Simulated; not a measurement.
**Ba3MgTa2O9: spectral function in the small cell's zone**

Wanted: the spectral function A(k,E) of Ba3MgTa2O9 along the parent's path. Spin–orbit coupling is left out of the bands unless a step names it.

Method: DFT, r2SCAN, plane-wave PAW, default files, scalar-relativistic, in the first sound run; inputs show where later runs differ.

## 1. Set-up

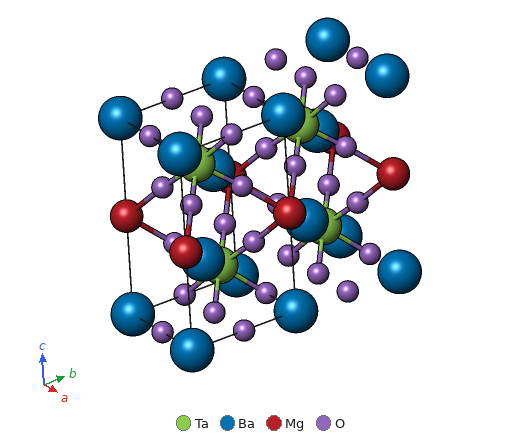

Start, viewed slightly off an axis; tantalum green, barium blue, magnesium red, oxygen purple. 1×2×1 cells are drawn. Some periodic images of atoms are drawn too.

## 2. Unfolding onto the small cell

The supercell folds the bands of 3 small cells together. Projecting each state on the small cell's wave vectors undoes that and gives the initial-state part of what angle-resolved photoemission maps, without matrix elements.

input.yaml reads:

```yaml
crystal:
  lattice:
    - [5.77385, 0.0, 0.0]
    - [-2.886925, 5.0003007776, 0.0]
    - [0.0, 0.0, 7.09376]
  atoms:
    - { symbol: Ta, position: [0.6666666667, 0.3333333333, 0.8224], spin: 0.6 }
    - { symbol: Ta, position: [0.3333333333, 0.6666666667, 0.1776], spin: -0.6 }
    - { symbol: Ba, position: [0.0, 0.0, 0.0] }
    - { symbol: Ba, position: [0.6666666667, 0.3333333333, 0.335] }
    - { symbol: Ba, position: [0.3333333333, 0.6666666667, 0.665] }
    - { symbol: Mg, position: [0.0, 0.0, 0.5] }
    - { symbol: O, position: [0.82918, 0.17082, 0.67485] }
    - { symbol: O, position: [0.82918, 0.65836, 0.67485] }
    - { symbol: O, position: [0.34164, 0.17082, 0.67485] }
    - { symbol: O, position: [0.17082, 0.82918, 0.32515] }
    - { symbol: O, position: [0.65836, 0.82918, 0.32515] }
    - { symbol: O, position: [0.17082, 0.34164, 0.32515] }
    - { symbol: O, position: [0.5, 0.5, 0.0] }
    - { symbol: O, position: [0.0, 0.5, 0.0] }
    - { symbol: O, position: [0.5, 0.0, 0.0] }
magnetization:
  spin_polarized: true
kpoints:
  mp_grid: { grid: [6, 6, 4] }
  band_path:
    path:
      - [[0.0, 0.0, 0.0], [0.5, 0.0, 0.0], [0.333333, 0.333333, 0.0], [0.0, 0.0, 0.0], [0.0, 0.0, 0.5], [0.5, 0.0, 0.5], [0.333333, 0.333333, 0.5], [0.0, 0.0, 0.5]]
      - [[0.5, 0.0, 0.5], [0.5, 0.0, 0.0]]
      - [[0.333333, 0.333333, 0.5], [0.333333, 0.333333, 0.0]]
    npoints: 5
scf:
  occupations: { method: fermi_dirac, width: 0.02 }
  n_extra_bands: 13
hamiltonian:
  xc: r2scan
  pseudopotentials: { kind: paw }
output:
  forces: true
  stress: true
  dos:
    projected: true
    de: 0.05
    e_range: [-30, 12]
    nscf_kmesh: { grid: [6, 6, 6] }
  fatbands: true
  eigenstates:
    kpoints:
      - [0.0, 0.0, 0.0]
      - [0.00013088, 0.062369, -0.06263075]
      - [0.00026175, 0.124738, -0.1252615]
      - [0.00039262, 0.187107, -0.18789225]
      - [0.0005235, 0.249476, -0.250523]
      - [0.00065438, 0.311845, -0.31315375]
      # [... 46 more points ...]
      - [0.3749985, -0.3760485, 0.1260515]
      - [0.43749825, -0.43854825, 0.06355175]
    e_range: [-7.0, 6.0]
    unfold: { supercell_matrix: [[1, 0, -1], [0, 1, 1], [1, -1, 1]] }
```

Launch:

```console
$ dft run input.yaml --threads 4 --pin off --max-ram 10240MiB --backend cpu --events-out ev --progress --plain --runs-dir out
```

Numbers of over 12 decimals in the logs are rounded to 6 here.

What it wrote:

```text
scf.n_extra_bands = 13 over 60 filled bands (N_el = 120.0): the run solves 73 bands
Engine: dft, x86_64-unknown-linux-gnu
Pseudopotentials: kind: paw
Pseudopotential: Ta, paw, valence charge 13, recommended cutoff 500 eV (meta_gga), Ta.paw
Pseudopotential: Ba, paw, valence charge 10, recommended cutoff 500 eV (meta_gga), Ba.paw
Pseudopotential: Mg, paw, valence charge 10, recommended cutoff 500 eV (meta_gga), Mg.paw
Pseudopotential: O, paw, valence charge 6, recommended cutoff 500 eV (meta_gga), O.paw
Functional definition: r2SCAN
  parameter k0 = 0.174
  parameter k1 = 0.065
  parameter a1 = 4.9479
  exchange = r2scan_x(k0 = k0, k1 = k1, a1 = a1)
  correlation = r2scan_c
Crystal: 15 atoms, lattice volume = 204.804 Å³
Basis set: ecut = 500 eV, 5185 PW (Γ), exchange–correlation on 180×180×216 points (64 copies of the dense FFT grid, shifted against one another)
Bands: 73, of which v1, the nominal top of the filled ones, is band 60 counted from 1 (59 counted from 0)
Symmetry: 6 space group operations
Space group: P3m1 (ITA 156), of the structure as read, at distance tolerance 5.9e-5 Å
Magnetic group: BNS 164.87 (UNI 1317), of the structure as read, at distance tolerance 5.9e-5 Å
k-points: 24 of 144 (time reversal used)
Non-local potential: Ta, projectors of the file, l = 0: 3, l = 1: 2, l = 2: 2, l = 3: 1
Non-local potential: Ba, projectors of the file, l = 0: 3, l = 1: 2, l = 2: 2, l = 3: 2
Non-local potential: Mg, projectors of the file, l = 0: 3, l = 1: 2, l = 2: 1
Non-local potential: O, projectors of the file, l = 0: 2, l = 1: 2, l = 2: 1
PAW form: soft (Blöchl's): semilocal exchange-correlation on the pseudo side does not see the compensation charge
PAW frozen core: Ta, regenerated for the run's functional (the file was generated under x = pbe(κ = 0.804, μ = 0.219515), c = pbe(β = 0.066725))
PAW frozen core: Ba, regenerated for the run's functional (the file was generated under x = pbe(κ = 0.804, μ = 0.219515), c = pbe(β = 0.066725))
PAW frozen core: Mg, regenerated for the run's functional (the file was generated under x = pbe(κ = 0.804, μ = 0.219515), c = pbe(β = 0.066725))
PAW frozen core: O, regenerated for the run's functional (the file was generated under x = pbe(κ = 0.804, μ = 0.219515), c = pbe(β = 0.066725))
PAW one-centre angular grid: Ta, 590 points (default); XC on 160 Gauss nodes
PAW one-centre angular grid: Ba, 302 points (default); XC on 160 Gauss nodes
PAW one-centre angular grid: Mg, 302 points (default); XC on 224 Gauss nodes
PAW one-centre angular grid: O, 302 points (default); XC on 160 Gauss nodes
Initial density: superposition of atomic densities (chi_scale 0.1, normalization cell, long waves kept (reshape's long-wave potential 0.02 eV rms))
Starting moments: Σ|m| = 1.2 μB on 2 of 15 sites
Starting magnetic order: antiferromagnet; an inversion exchanges its spin sublattices: spin-degenerate at every k-point
Initial wavefunctions: pseudopotential atomic-orbital guess
Functional: x = r2scan, c = r2scan; τ floored in thin density (d = 2e-4 eV/Å³)
SCF iter   1: F=—  HF=-44851.135914 eV  |F-HF|=—  |Δ(HF+E_count)|=         —  Δρ=2.67e-2 (↑2.67e-2 ↓2.67e-2)  dr2=5.16e0  dr2_τ=1.54e-1  dr2_m=6.94e-2  M=0.000 μB ∫|m|=0.395 μB  β_m=0.30  ethr=3.10e-3  ⟨swp⟩=8.1  Hψ=15158  notcnv=0  defer=24
Mixer restart at iter 1: flushing history
preconditioner: auto → Resta (q_TF=auto, 2.496 Å⁻¹)  ε∞=4.4  [insulator: Δε(μ)=3.832 eV  Ē_g=13.310 eV  σ=0.020 eV  W_gap=1.00  n_scr=52 (ndim 8)  ℏωp=24.6 eV  f_vac=0.000  D(μ)=0.00/eV (n_scr^D=0)  ε∞_Penn≈4.4]
spin=Collinear: Resta preconditioning applied to the charge; magnetization (m = ρ↑ − ρ↓) channel mixes plain (no charge-response kernel on spin).
SCF iter   2: F=—  HF=-44851.812367 eV  |F-HF|=—  |Δ(HF+E_count)|=   6.76e-1  Δρ=1.95e-2 (↑1.95e-2 ↓1.95e-2)  dr2=2.79e0  dr2_τ=3.13e-2  dr2_m=3.71e-2  M=0.000 μB ∫|m|=0.352 μB  β_m=0.30  ethr=3.10e-3  ⟨swp⟩=3.0  Hψ=4651  notcnv=0  defer=302  κ⁻¹=1.0e0(r=1)
SCF iter   3: F=—  HF=-44851.860152 eV  |F-HF|=—  |Δ(HF+E_count)|=   4.78e-2  Δρ=7.99e-3 (↑7.99e-3 ↓7.99e-3)  dr2=4.52e-1  dr2_τ=8.66e-3  dr2_m=5.64e-3  M=0.000 μB ∫|m|=0.201 μB  β_m=0.30  ethr=2.32e-3  ⟨swp⟩=3.3  Hψ=5438  notcnv=0  defer=302  κ⁻¹=1.3e-1(r=2)
SCF iter   4: F=—  HF=-44851.897422 eV  |F-HF|=—  |Δ(HF+E_count)|=   3.73e-2  Δρ=3.02e-3 (↑3.02e-3 ↓3.02e-3)  dr2=6.56e-2  dr2_τ=1.04e-3  dr2_m=1.15e-3  M=0.000 μB ∫|m|=0.090 μB  β_m=0.30  ethr=3.77e-4  ⟨swp⟩=3.1  Hψ=6473  notcnv=0  defer=312  κ⁻¹=6.5e-3(r=3)
SCF iter   5: F=—  HF=-44851.925158 eV  |F-HF|=—  |Δ(HF+E_count)|=         —  Δρ=1.22e-3 (↑1.22e-3 ↓1.22e-3)  dr2=1.05e-2  dr2_τ=1.99e-4  dr2_m=3.89e-4  M=0.000 μB ∫|m|=0.041 μB  β_m=0.30  ethr=5.47e-5  ⟨swp⟩=3.0  Hψ=6852  notcnv=0  defer=312
Mixer restart at iter 5: flushing history
SCF iter   6: F=—  HF=-44851.926576 eV  |F-HF|=—  |Δ(HF+E_count)|=   1.42e-3  Δρ=8.93e-4 (↑8.93e-4 ↓8.93e-4)  dr2=5.91e-3  dr2_τ=8.71e-5  dr2_m=2.53e-4  M=0.000 μB ∫|m|=0.033 μB  β_m=0.30  ethr=8.76e-6  ⟨swp⟩=1.0  Hψ=3504  notcnv=0  defer=312  κ⁻¹=1.0e0(r=1)
SCF iter   7: F=—  HF=-44851.928067 eV  |F-HF|=—  |Δ(HF+E_count)|=   1.49e-3  Δρ=3.32e-4 (↑3.32e-4 ↓3.32e-4)  dr2=7.88e-4  dr2_τ=1.22e-5  dr2_m=4.83e-5  M=0.000 μB ∫|m|=0.015 μB  β_m=0.30  ethr=4.93e-6  ⟨swp⟩=2.0  Hψ=5112  notcnv=0  defer=312  κ⁻¹=3.4e-2(r=2)
SCF iter   8: F=—  HF=-44851.928223 eV  |F-HF|=—  |Δ(HF+E_count)|=   1.56e-4  Δρ=1.25e-4 (↑1.25e-4 ↓1.25e-4)  dr2=9.40e-5  dr2_τ=1.90e-6  dr2_m=7.19e-6  M=0.000 μB ∫|m|=0.006 μB  β_m=0.30  ethr=6.57e-7  ⟨swp⟩=2.0  Hψ=5798  notcnv=0  defer=312  κ⁻¹=3.5e-3(r=3)
SCF iter   9: F=—  HF=-44851.928270 eV  |F-HF|=—  |Δ(HF+E_count)|=   4.71e-5  Δρ=7.90e-5 (↑7.90e-5 ↓7.90e-5)  dr2=3.93e-5  dr2_τ=6.84e-7  dr2_m=3.18e-6  M=0.000 μB ∫|m|=0.004 μB  β_m=0.30  ethr=7.84e-8  ⟨swp⟩=2.7  Hψ=5949  notcnv=0  defer=312  κ⁻¹=2.2e-3(r=4)
SCF iter  10: F=—  HF=-44851.928291 eV  |F-HF|=—  |Δ(HF+E_count)|=   2.03e-5  Δρ=2.16e-5 (↑2.16e-5 ↓2.16e-5)  dr2=1.46e-6  dr2_τ=5.47e-8  dr2_m=3.01e-7  M=0.000 μB ∫|m|=0.001 μB  β_m=0.30  ethr=3.27e-8  ⟨swp⟩=2.0  Hψ=6338  notcnv=0  defer=312  κ⁻¹=1.9e-4(r=5)
SCF iter  11: F=—  HF=-44851.928292 eV  |F-HF|=—  |Δ(HF+E_count)|=   1.08e-6  Δρ=1.51e-5 (↑1.51e-5 ↓1.51e-5)  dr2=7.06e-7  dr2_τ=2.14e-8  dr2_m=1.45e-7  M=0.000 μB ∫|m|=0.001 μB  β_m=0.30  ethr=1.22e-9  ⟨swp⟩=2.0  Hψ=6374  notcnv=0  defer=312  κ⁻¹=3.4e-5(r=6)
SCF iter  12: F=—  HF=-44851.928293 eV  |F-HF|=—  |Δ(HF+E_count)|=   1.32e-6  Δρ=4.54e-6 (↑4.54e-6 ↓4.53e-6)  dr2=4.41e-8  dr2_τ=1.97e-9  dr2_m=2.04e-8  M=0.000 μB ∫|m|=0.000 μB  β_m=0.30  ethr=5.88e-10  ⟨swp⟩=2.0  Hψ=6384  notcnv=0  defer=312  κ⁻¹=1.5e-6(r=7)
SCF iter  13: F=—  HF=-44851.928293 eV  |F-HF|=—  |Δ(HF+E_count)|=   1.90e-8  Δρ=2.64e-6 (↑2.64e-6 ↓2.64e-6)  dr2=1.67e-8  dr2_τ=5.46e-10  dr2_m=7.41e-9  M=0.000 μB ∫|m|=0.000 μB  β_m=0.30  ethr=3.67e-11  ⟨swp⟩=2.0  Hψ=6384  notcnv=0  defer=312  κ⁻¹=8.5e-7(r=8)
SCF iter  14: F=—  HF=-44851.928293 eV  |F-HF|=—  |Δ(HF+E_count)|=   5.23e-9  Δρ=7.16e-7 (↑7.13e-7 ↓7.16e-7)  dr2=7.80e-10  dr2_τ=4.50e-11  dr2_m=5.55e-10  M=0.000 μB ∫|m|=0.000 μB  β_m=0.30  ethr=1.39e-11  ⟨swp⟩=2.0  Hψ=6384  notcnv=0  defer=312  κ⁻¹=2.9e-7(r=8)
SCF iter  15: F=—  HF=-44851.928293 eV  |F-HF|=—  |Δ(HF+E_count)|=   2.54e-9  Δρ=4.52e-7 (↑4.51e-7 ↓4.52e-7)  dr2=8.00e-10  dr2_τ=2.43e-11  dr2_m=1.62e-10  M=0.000 μB ∫|m|=0.000 μB  β_m=0.30  ethr=1.00e-12  ⟨swp⟩=13.3  Hψ=18389  notcnv=0  κ⁻¹=1.6e-7(r=8)
SCF iter  16: F=-44851.928293 eV  HF=-44851.928293 eV  |F-HF|=2.91e-11  |Δ(HF+E_count)|=  3.64e-11  Δρ=1.41e-7 (↑1.41e-7 ↓1.40e-7)  dr2=3.99e-11  dr2_τ=1.98e-12  dr2_m=2.03e-11  M=0.000 μB ∫|m|=0.000 μB  ethr=1.00e-12  ⟨swp⟩=3.0  Hψ=6706  notcnv=0
SCF 1 converged in 16 iterations: F = -44851.928293 eV  dr2 = 3.99e-11
  greatest PAW one-centre occupation: 1.000 electrons in one spin orbital (limit 2), on the Mg atom at site 5 (counted from 0), in its partial waves of l = 0
WARN: the starting moments were not kept: the SCF closed with an absolute magnetisation of 1.0e-5 μB, where they sum to 1.2 μB in size (2 sites). That is at most 0.1 of that sum. Measured as dr2_m measures the in/out step, that magnetisation stands 1.2e-11 eV from none, at or under the dr2_threshold of 1.0e-7 eV: it is no larger than a step whose dr2_m would equal this threshold. The system may hold no moment; this S [...]
NSCF: frozen V_eff on 48 k-points
NSCF: frozen V_eff on 34 k-points
[...]
SCF converged after 16 iterations
Magnetization: 0.0000 μB (60.0000 up, 60.0000 down)
Absolute magnetization: 0.0000 μB (∫|ρ↑−ρ↓|, with the PAW one-centre terms)
Spin contamination: 0.0000 ħ² per cell (⟨S²⟩ above its minimum at these occupations)
Per-site moments (μB) at R_I (Å): [(3.5312941106496295e-7, 0.797409), (-3.5321256881154086e-7, 0.797409), (4.9504562437244656e-12, 1.183983), (-3.3259636435825574e-8, 1.191329), (3.315052665367758e-8, 1.191329), (-2.4989350393877467e-11, 0.870830), (-8.535950440948578e-7, 0.797409), (-8.535950442445175e-7, 0.797409), (-8.535950441472249e-7, 0.797409), (8.53808301707384e-7, 0.797409), (8.538083017522596e-7, 0.797409), (8.538083016660711e-7, 0.797409), (-1.344122316366081e-10, 0.861852), (-1.344121572490088e-10, 0.861852), (-1.344122135791274e-10, 0.861852)]
Free energy (F): -44851.928293 eV
Harris-Foulkes:  -44851.928293 eV  (|F-HF|=2.91e-11)
Internal energy: -44851.928293 eV  (E = F + TS)
E sigma→0 (E₀):  -44851.928293 eV
Fermi energy:    11.597680 eV
--- Per-component energies (eV) ---
  E_band       = -684.108972
  E_kinetic    = 2910.963233
  E_local      = -6780.906740  (includes V_loc(G=0)·N_el)
  E_nonlocal   = 717.095168
  E_hartree    = 2487.309929
  E_xc         = -1579.176090
  E_vxc        = -1891.736665  (∫ρ·V_xc dr)
  E_paw        = -34336.508470  (= ΣΔE_a)
  E_vpaw       = -721.886090  (= ΣTr[D̂ρ^β])
  E_aug_tail   = 0.009417  (compensation charges beyond the density's cutoff)
  E_vtau       = 107.733014  (kinetic-family band-sum trace: ∫τ·v_τ [+ j·A + Jᵃ·Aᵃ] dr)
  E_ewald      = -8269.099751
  E_core_change = -1.614989  (= ΣΔE_core)
  E_smearing   = -0.000000  (= −TS)
  E_closure    = 0.000000  (closes the sum)
  Σ components = -44851.928293   (vs F -44851.928293, Δ=0.00e0)
--- Forces (eV/Å), atoms counted from 1 ---
  atom   1  Ta    -0.00000000    -0.00000000    -0.17502417
  atom   2  Ta     0.00000000     0.00000000     0.17502419
  atom   3  Ba    -0.00000000    -0.00000000    -0.00000002
  atom   4  Ba     0.00000000     0.00000000     0.06590131
  atom   5  Ba    -0.00000000    -0.00000000    -0.06590129
  atom   6  Mg     0.00000000     0.00000000     0.00000004
  atom   7  O     -0.23492293     0.13563281     0.11871874
  atom   8  O     -0.00000000    -0.27126563     0.11871874
  atom   9  O      0.23492293     0.13563281     0.11871874
  atom  10  O      0.23492293    -0.13563282    -0.11871876
  atom  11  O     -0.23492293    -0.13563282    -0.11871876
  atom  12  O      0.00000000     0.27126564    -0.11871876
  atom  13  O      0.00000001    -0.00000001    -0.00000001
  atom  14  O     -0.00000001    -0.00000001    -0.00000001
  atom  15  O     -0.00000000     0.00000002    -0.00000001
  max |Σ_I F_I| component: 2.61e-8 eV/Å
--- Stress (GPa, compression-positive) ---
       -0.094465       0.000000       0.000000
       -0.000000      -0.094465       0.000000
        0.000000       0.000000       0.102283
  P = ⅓ Tr σ = -0.0289 GPa (-0.289 kbar)
--- Band table (eV; the first three rows and the last of 48) ---
  k-point 0 ↑: bands = [... 56 lower, 9.3458, 9.4176, 9.4853, 9.4853, 13.4981, 13.6513, 13.6513, 15.1980, ... 9 higher]
  k-point 1 ↑: bands = [... 56 lower, 9.3141, 9.5318, 9.5318, 9.5854, 13.6690, 13.8193, 13.8193, 15.3081, ... 9 higher]
  k-point 2 ↑: bands = [... 56 lower, 9.2681, 9.6607, 9.6607, 9.6610, 13.8795, 13.9763, 13.9763, 15.1796, ... 9 higher]
  k-point 23 ↓: bands = [... 56 lower, 8.9770, 9.0327, 9.0327, 9.0401, 14.4528, 14.4528, 14.4635, 15.3405, ... 9 higher]
```

The job ended after 3.4 min (4 threads of AMD EPYC 9R14 (Zen 4), shared host; peak memory 1.9 GiB; 13 min of CPU time).

In the SCF lines HF is the Harris–Foulkes energy and dr2 the Hartree energy of the density residual, in eV; the loop may stop once dr2 is under the threshold and the program's other checks hold. Hψ counts applications of the Hamiltonian.

This step gave:

| Quantity | Value |
| --- | --- |
| free energy | -44851.9283 eV |
| Fermi energy | 11.60 eV |
| symmetry operations | 6 |
| pressure | -0.02888 GPa |
| gap on the k-mesh | 3.837 eV |
| zero of energy | valence-band maximum |
| share of occupied states in no projected shell | 0.0115 of the occupied states in the window |
| gap on the path | 3.837 eV |
| least direct gap on the path | 4.013 eV |
| valence top on path | 0 eV |

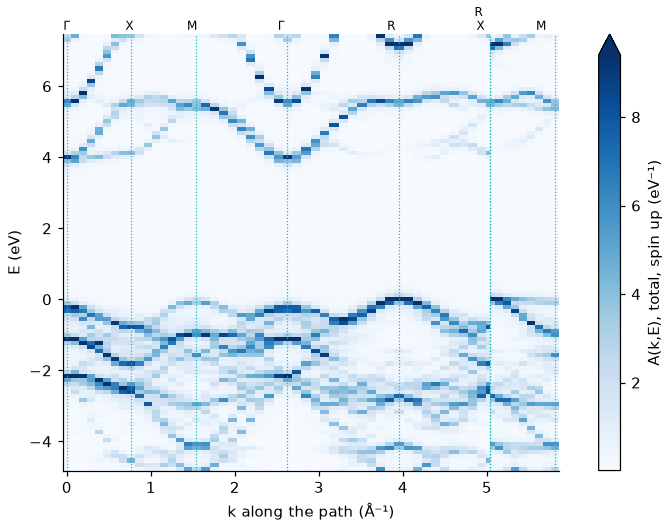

A(k,E), total, spin up over k along the path and E. Zero: valence-band maximum.

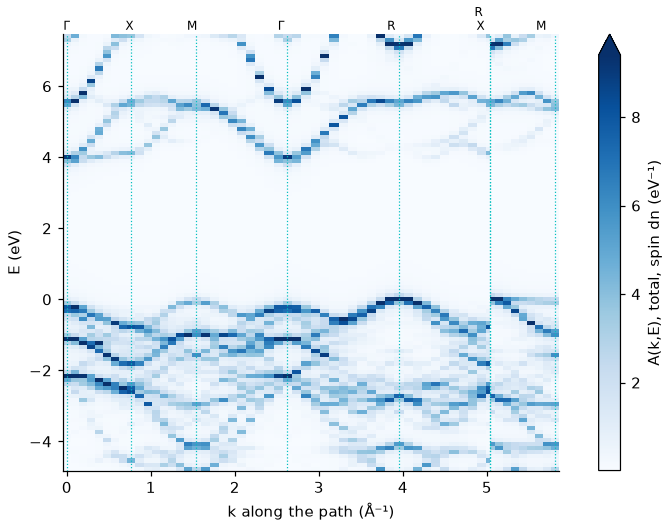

A(k,E), total, spin dn over k along the path and E. Zero: valence-band maximum.

The electronic bands at the labelled points (eV, zero at the valence-band maximum; # counts the bands kept):

| point | up #33 | up #34 | up #35 | up #36 | down #33 | down #34 | down #35 | down #36 |
| --- | --- | --- | --- | --- | --- | --- | --- | --- |
| Γ | -0.32 | -0.24 | -0.18 | -0.18 | -0.32 | -0.24 | -0.18 | -0.18 |
| M | -0.68 | -0.60 | -0.59 | -0.05 | -0.68 | -0.60 | -0.59 | -0.05 |
| K | -0.97 | -0.33 | -0.33 | -0.24 | -0.97 | -0.33 | -0.33 | -0.24 |
| Γ | -0.32 | -0.24 | -0.18 | -0.18 | -0.32 | -0.24 | -0.18 | -0.18 |
| A | -0.39 | 0.00 | 0.00 | 0.00 | -0.39 | 0.00 | 0.00 | 0.00 |
| L | -0.73 | -0.61 | -0.39 | -0.28 | -0.73 | -0.61 | -0.39 | -0.28 |
| H | -0.68 | -0.63 | -0.63 | -0.62 | -0.68 | -0.63 | -0.63 | -0.62 |
| A | -0.39 | 0.00 | 0.00 | 0.00 | -0.39 | 0.00 | 0.00 | 0.00 |
| jump to L | -0.73 | -0.61 | -0.39 | -0.28 | -0.73 | -0.61 | -0.39 | -0.28 |
| M | -0.68 | -0.60 | -0.59 | -0.05 | -0.68 | -0.60 | -0.59 | -0.05 |
| jump to H | -0.68 | -0.63 | -0.63 | -0.62 | -0.68 | -0.63 | -0.63 | -0.62 |
| K | -0.97 | -0.33 | -0.33 | -0.24 | -0.97 | -0.33 | -0.33 | -0.24 |

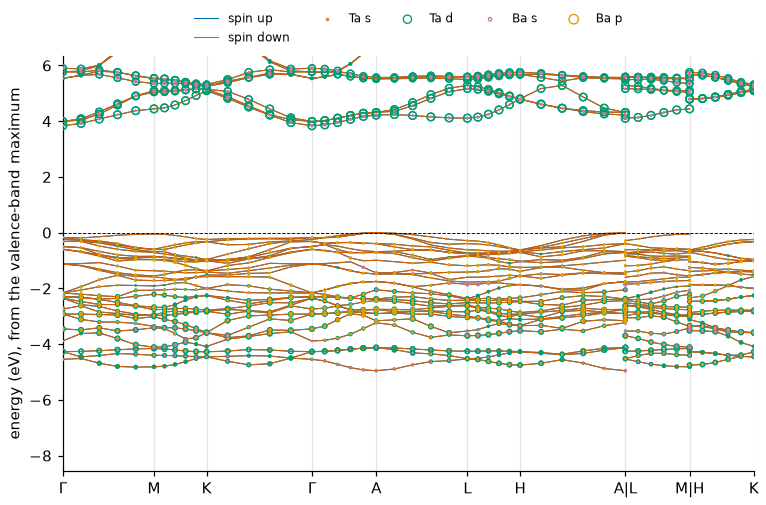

Electronic bands along the path; the two colours are the two spins; dots are coloured as in the legend, and their area grows with the weight.

[end of part 1 of 3]

[Logs are printed without paths, hosts, clocks, repeated set-up lines and the standing remarks that a program may print on its own settings, such as how far it seeks lower states.]

[Hosts, paths, dates, database ids (printed as entryN), source tags and the programs' standing remarks are cut or masked in the printed files.]

[Maps of the electrostatic potential energy from the program leave out the sawtooth potential of an applied field or a dipole correction, so their vacuum need not be flat; work functions include it.]
